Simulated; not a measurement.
# Pt: geometry relaxation (part 1 of 2)

System: Pt (P6₃/mmc, 2 atoms in the cell).
Method: DFT, PBE, plane waves, PAW, Ueff = -5 eV on Pt d, no spin polarisation.

The structure derives from a Materials Project entry. Some settings of this run were made unusual or wrong on purpose. Figures and captions count atoms from 1; the log counts them from 0 in places.

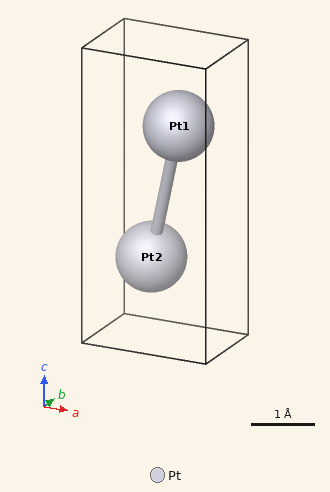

**Figure 1.** The input geometry (ball-and-stick view of the cell of the calculation, seen slightly off an axis; atoms are numbered from 1 in the order of the input). Near neighbours in the crystal (not all of them lie inside the picture): Pt has 12 Pt at 2.76 to 2.87 Å.

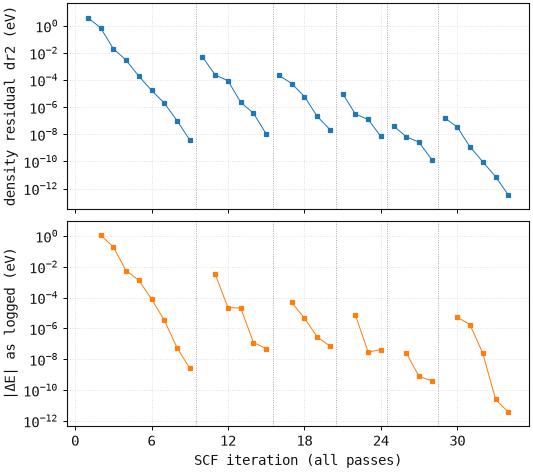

**Figure 2.** Convergence of the self-consistent field: density residual dr2 and size of the energy change against the SCF iteration. The dotted lines part the SCF passes of the relaxation: geometry steps, rejected trials and re-solves on a re-selected basis. The 6 passes take 4 to 9 iterations each, 34 in all.

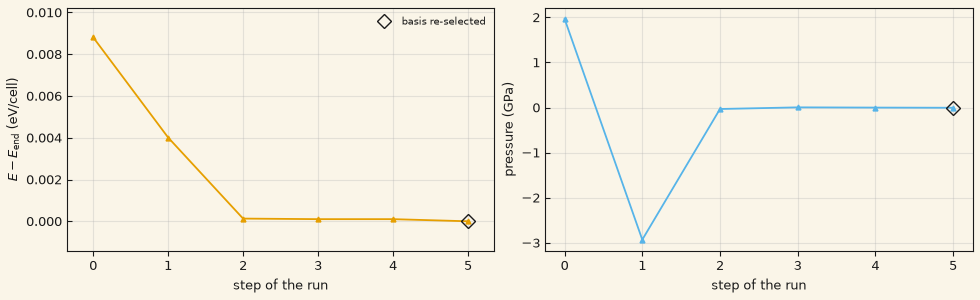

**Figure 3.** Progress of the relaxation, step by step (the first geometry is step 0 here and step 1 in the log).

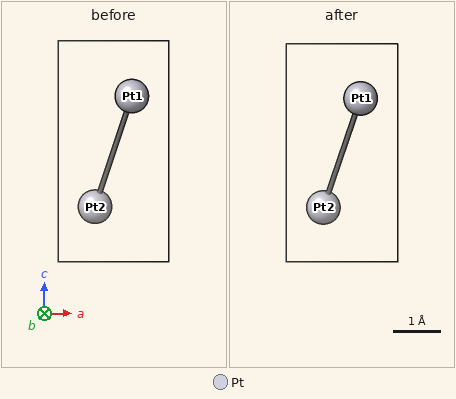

**Figure 4.** Before (left) and after (right) the relaxation, at one scale (ball-and-stick view of the cell of the calculation, along the b axis). The atoms keep their places relative to the cell (all moves are under 0.005 Å). Cell: a = b 2.759 → 2.787 Å (+1.0 %), c 4.781 → 4.713 Å (−1.4 %). Volume +0.6 %. Among the contacts that change: Pt1–Pt1 2.759 → 2.787 Å, Pt1–Pt2 2.873 → 2.853 Å. The space group stays P6_3/mmc (No. 194). Over 4 geometry steps the energy falls by 8.7 meV per cell of the calculation. All forces vanish by symmetry, so only the cell relaxes. The pressure goes from 1.97 to 0.00 GPa. A last SCF at the same geometry on a re-selected plane-wave basis shifts the energy by −0.1 meV per cell of the calculation. (Atoms are counted from 1 in the order of the input.)

These pictures come from the run below.

Input
```yaml
crystal:
  lattice:
    - [2.7585395942, 0.0, 0.0]
    - [-1.3792697971, 2.3889653659, 0.0]
    - [0.0, 0.0, 4.7813830595]
  atoms:
    - { symbol: Pt, position: [0.6666666667, 0.3333333333, 0.75] }
    - { symbol: Pt, position: [0.3333333333, 0.6666666667, 0.25] }
basis:
  ecutwfc: 420
kpoints:
  mp_grid: { grid: [18, 18, 10] }
hamiltonian:
  xc: pbe
  hubbard: { sites: [{ species: Pt, l: d, u_eff: -5.0 }] }
scf:
  occupations: { method: fermi_dirac, width: 0.15 }
  max_iter: 75
output:
  forces: true
  eigenvalues: true
  stress: true
relax:
  adjacent_minimum: "off"
  f_tol: 0.001
  max_steps: 60
  cell: { stress_tol: 0.01 }
```

Launched with:
```bash
dft run input.yaml --threads 1 --pin off --max-ram 3072MiB --backend cpu --events-out ev --progress --plain --runs-dir out
```

Log
```
The last accepted step is kept in [file] (removed where the run ends without a failure and the disk answers)
Pt: projections on atomic orbitals take those of the free atom [Kr 4d10 4f14] 5s2 5p6 5d9 6s1, of charge +0.00 (hamiltonian.pseudopotentials.projection_atoms); the dataset's partial waves leave at most 9.1e-5 of an orbital's norm unspanned inside its sphere
Engine: dft, aarch64-unknown-linux-gnu
Pseudopotentials: kind: paw
Pseudopotential: Pt, paw, valence charge 18, recommended cutoff 420 eV (normal), Pt.paw
Functional definition: PBE
  parameter kappa = 0.804
  parameter beta = 0.06672455060314922
  exchange = pbe_x(kappa = kappa, mu = beta*pi^2/3)
  correlation = pbe_c(beta = beta)
Crystal: 2 atoms, lattice volume = 31.510 Å³
Basis set: ecut = 420 eV, 597 PW (Γ), exchange–correlation on 40×40×64 points (8 copies of the dense FFT grid, shifted against one another)
Bands: 22, of which v1, the nominal top of the filled ones, is band 18 counted from 1 (17 counted from 0)
Symmetry: 24 space group operations
Space group: P63/mmc (ITA 194), of the structure as read, at distance tolerance 3.2e-5 Å
k-points: 222 of 3240
Non-local potential: Pt, projectors of the file, l = 0: 3, l = 1: 2, l = 2: 2, l = 3: 1
PAW form: soft (Blöchl's): semilocal exchange-correlation on the pseudo side does not see the compensation charge
PAW one-centre angular grid: Pt, 590 points (default); XC on 64 Gauss nodes
Initial density: superposition of atomic densities (chi_scale 0.1, normalization cell)
Initial wavefunctions: pseudopotential atomic-orbital guess
Functional: x = pbe(κ = 0.804, μ = 0.2195149727645171), c = pbe(β = 0.06672455060314922)
SCF iter   1: F=—  HF=-25052.583636 eV  |F-HF|=—  |Δ(HF+E_count)|=         —  Δρ=1.15e-1  dr2=4.11e0  ethr=3.10e-3  ⟨swp⟩=4.3  Hψ=17970  notcnv=0
preconditioner: auto → Kerker (q_TF=auto, 2.790 Å⁻¹)  [metal: Δε(μ)=0.000 eV  Ē_g=7.888 eV  σ=0.150 eV  W_gap=0.00  n_scr=10 (ndim 8)  ℏωp=29.6 eV  f_vac=0.000  D(μ)=3.53/eV (n_scr^D=36)]
SCF iter   2: F=—  HF=-25051.426460 eV  |F-HF|=—  |Δ(HF+E_count)|=    1.16e0  Δρ=4.89e-2  dr2=7.28e-1  ethr=3.10e-3  ⟨swp⟩=2.2  Hψ=9517  notcnv=0
SCF iter   3: F=—  HF=-25051.229512 eV  |F-HF|=—  |Δ(HF+E_count)|=   1.97e-1  Δρ=1.23e-2  dr2=2.09e-2  ethr=2.02e-3  ⟨swp⟩=2.0  Hψ=7817  notcnv=0
SCF iter   4: F=—  HF=-25051.235268 eV  |F-HF|=—  |Δ(HF+E_count)|=   5.76e-3  Δρ=4.94e-3  dr2=3.00e-3  ethr=5.81e-5  ⟨swp⟩=1.0  Hψ=6585  notcnv=0
SCF iter   5: F=—  HF=-25051.233919 eV  |F-HF|=—  |Δ(HF+E_count)|=   1.35e-3  Δρ=9.24e-4  dr2=1.95e-4  ethr=8.33e-6  ⟨swp⟩=1.0  Hψ=4924  notcnv=0
SCF iter   6: F=—  HF=-25051.234000 eV  |F-HF|=—  |Δ(HF+E_count)|=   8.10e-5  Δρ=3.32e-4  dr2=1.77e-5  ethr=5.40e-7  ⟨swp⟩=2.6  Hψ=9222  notcnv=0
SCF iter   7: F=—  HF=-25051.234004 eV  |F-HF|=—  |Δ(HF+E_count)|=   3.48e-6  Δρ=1.02e-4  dr2=2.01e-6  ethr=4.92e-8  ⟨swp⟩=1.0  Hψ=4884  notcnv=0
SCF iter   8: F=—  HF=-25051.234004 eV  |F-HF|=—  |Δ(HF+E_count)|=   5.72e-8  Δρ=2.55e-5  dr2=1.04e-7  ethr=5.59e-9  ⟨swp⟩=2.0  Hψ=6888  notcnv=0
SCF iter   9: F=-25051.234004 eV  HF=-25051.234004 eV  |F-HF|=7.02e-10  |Δ(HF+E_count)|=   2.58e-9  Δρ=4.00e-6  dr2=3.78e-9  ethr=2.78e-10  ⟨swp⟩=4.0  Hψ=15261  notcnv=0
SCF 1 converged in 9 iterations: F = -25051.234004 eV  dr2 = 3.78e-9
  greatest PAW one-centre occupation: 1.000 electrons in one spin orbital (limit 2), on the Pt atom at site 1 (counted from 0), in its partial waves of l = 0
relax step   1: F+E_penalty+E_count = -25051.23400399 eV  Δ(F+E_penalty+E_count) = +0.000e0 eV  max|allowed force component| = 1.527e-16 eV/Å  Δτ_max = 0.0000 Å  P = +1.966 GPa  Ω = 31.510 Å³  (9 SCF iters, dr2 threshold 1.00e-7 eV, accepted)
Crystal: 2 atoms, lattice volume = 32.096 Å³
Basis set: ecut = 420 eV, 627 PW (Γ), exchange–correlation on 40×40×64 points (8 copies of the dense FFT grid, shifted against one another)
Initial density: handed on by an earlier stage of this run
Initial wavefunctions: those handed on with the density
iter 1 solved again at ethr=1.42e-5 eV; its pass at ethr=3.10e-3 eV (dr2=5.10e-3 eV) is discarded
SCF iter   1: F=—  HF=-25051.242041 eV  |F-HF|=—  |Δ(HF+E_count)|=         —  Δρ=7.27e-3  dr2=5.11e-3  ethr=1.42e-5  ⟨swp⟩=1.1  Hψ=27894  notcnv=0
preconditioner: auto → Kerker (q_TF=auto, 2.781 Å⁻¹)  [metal: Δε(μ)=0.004 eV  Ē_g=7.804 eV  σ=0.150 eV  W_gap=0.01  n_scr=10 (ndim 8)  ℏωp=29.3 eV  f_vac=0.000  D(μ)=4.18/eV (n_scr^D=66)]
SCF iter   2: F=—  HF=-25051.238761 eV  |F-HF|=—  |Δ(HF+E_count)|=   3.28e-3  Δρ=1.55e-3  dr2=2.39e-4  ethr=1.42e-5  ⟨swp⟩=1.0  Hψ=4884  notcnv=0
SCF iter   3: F=—  HF=-25051.238783 eV  |F-HF|=—  |Δ(HF+E_count)|=   2.26e-5  Δρ=8.89e-4  dr2=9.02e-5  ethr=6.64e-7  ⟨swp⟩=1.0  Hψ=4891  notcnv=0
SCF iter   4: F=—  HF=-25051.238805 eV  |F-HF|=—  |Δ(HF+E_count)|=   2.15e-5  Δρ=1.10e-4  dr2=2.29e-6  ethr=2.51e-7  ⟨swp⟩=2.2  Hψ=7031  notcnv=0
SCF iter   5: F=—  HF=-25051.238804 eV  |F-HF|=—  |Δ(HF+E_count)|=   1.22e-7  Δρ=4.02e-5  dr2=3.65e-7  ethr=5.56e-10  ⟨swp⟩=5.0  Hψ=20590  notcnv=0
SCF iter   6: F=-25051.238804 eV  HF=-25051.238804 eV  |F-HF|=2.20e-9  |Δ(HF+E_count)|=   4.97e-8  Δρ=6.35e-6  dr2=1.08e-8  ethr=5.56e-10  ⟨swp⟩=4.0  Hψ=16272  notcnv=0
SCF 2 converged in 6 iterations: F = -25051.238804 eV  dr2 = 1.08e-8
relax step   2: F+E_penalty+E_count = -25051.23880444 eV  Δ(F+E_penalty+E_count) = -4.800e-3 eV  max|allowed force component| = 9.252e-17 eV/Å  Δτ_max = 0.0000 Å  P = -2.930 GPa  Ω = 32.096 Å³  energy of the carried Pulay correction = -3.053e-4 eV  (6 SCF iters, dr2 threshold 2.00e-7 eV, accepted)
Crystal: 2 atoms, lattice volume = 31.708 Å³
iter 1 solved again at ethr=6.74e-7 eV; its pass at ethr=3.10e-3 eV (dr2=2.43e-4 eV) is discarded
SCF iter   1: F=—  HF=-25051.242741 eV  |F-HF|=—  |Δ(HF+E_count)|=         —  Δρ=1.09e-3  dr2=2.30e-4  ethr=6.74e-7  ⟨swp⟩=1.4  Hψ=23875  notcnv=0
preconditioner: auto → Kerker (q_TF=auto, 2.787 Å⁻¹)  [metal: Δε(μ)=0.005 eV  Ē_g=7.923 eV  σ=0.150 eV  W_gap=0.01  n_scr=10 (ndim 8)  ℏωp=29.5 eV  f_vac=0.000  D(μ)=4.07/eV (n_scr^D=66)]
SCF iter   2: F=—  HF=-25051.242691 eV  |F-HF|=—  |Δ(HF+E_count)|=   4.97e-5  Δρ=5.50e-4  dr2=5.59e-5  ethr=6.38e-7  ⟨swp⟩=1.0  Hψ=4893  notcnv=0
SCF iter   3: F=—  HF=-25051.242686 eV  |F-HF|=—  |Δ(HF+E_count)|=   4.70e-6  Δρ=2.07e-4  dr2=6.14e-6  ethr=1.55e-7  ⟨swp⟩=2.0  Hψ=6301  notcnv=0
SCF iter   4: F=—  HF=-25051.242686 eV  |F-HF|=—  |Δ(HF+E_count)|=   2.89e-7  Δρ=3.81e-5  dr2=2.14e-7  ethr=1.71e-8  ⟨swp⟩=1.7  Hψ=6297  notcnv=0
SCF iter   5: F=-25051.242686 eV  HF=-25051.242686 eV  |F-HF|=1.17e-8  |Δ(HF+E_count)|=   7.22e-8  Δρ=1.20e-5  dr2=2.26e-8  ethr=5.56e-10  ⟨swp⟩=3.1  Hψ=14157  notcnv=0
SCF 3 converged in 5 iterations: F = -25051.242686 eV  dr2 = 2.26e-8
relax step   3: F+E_penalty+E_count = -25051.24268621 eV  Δ(F+E_penalty+E_count) = -3.882e-3 eV  max|allowed force component| = 2.174e-16 eV/Å  Δτ_max = 0.0000 Å  P = -0.032 GPa  Ω = 31.708 Å³  energy of the carried Pulay correction = -1.223e-4 eV  (5 SCF iters, dr2 threshold 2.00e-7 eV, accepted)
Crystal: 2 atoms, lattice volume = 31.705 Å³
iter 1 solved again at ethr=6.72e-8 eV; its pass at ethr=3.10e-3 eV (dr2=2.42e-5 eV) is discarded
SCF iter   1: F=—  HF=-25051.242720 eV  |F-HF|=—  |Δ(HF+E_count)|=         —  Δρ=3.35e-4  dr2=1.01e-5  ethr=6.72e-8  ⟨swp⟩=2.0  Hψ=22869  notcnv=0
preconditioner: auto → Kerker (q_TF=auto, 2.787 Å⁻¹)  [metal: Δε(μ)=0.005 eV  Ē_g=7.925 eV  σ=0.150 eV  W_gap=0.01  n_scr=10 (ndim 8)  ℏωp=29.5 eV  f_vac=0.000  D(μ)=4.07/eV (n_scr^D=66)]
SCF iter   2: F=—  HF=-25051.242713 eV  |F-HF|=—  |Δ(HF+E_count)|=   7.41e-6  Δρ=6.17e-5  dr2=3.11e-7  ethr=2.80e-8  ⟨swp⟩=1.0  Hψ=4884  notcnv=0
SCF iter   3: F=—  HF=-25051.242713 eV  |F-HF|=—  |Δ(HF+E_count)|=   2.95e-8  Δρ=3.46e-5  dr2=1.26e-7  ethr=1.27e-10  ⟨swp⟩=4.4  Hψ=17121  notcnv=0
SCF iter   4: F=-25051.242713 eV  HF=-25051.242713 eV  |F-HF|=2.25e-9  |Δ(HF+E_count)|=   4.25e-8  Δρ=6.42e-6  dr2=7.02e-9  ethr=1.27e-10  ⟨swp⟩=2.4  Hψ=17033  notcnv=0
SCF 4 converged in 4 iterations: F = -25051.242713 eV  dr2 = 7.02e-9
```

Run time: the run behind this (2 atoms in its input) took 62 s on one thread of Arm Neoverse V1, with a peak memory of 0.45 GiB. The host was shared, and the program was a development build.
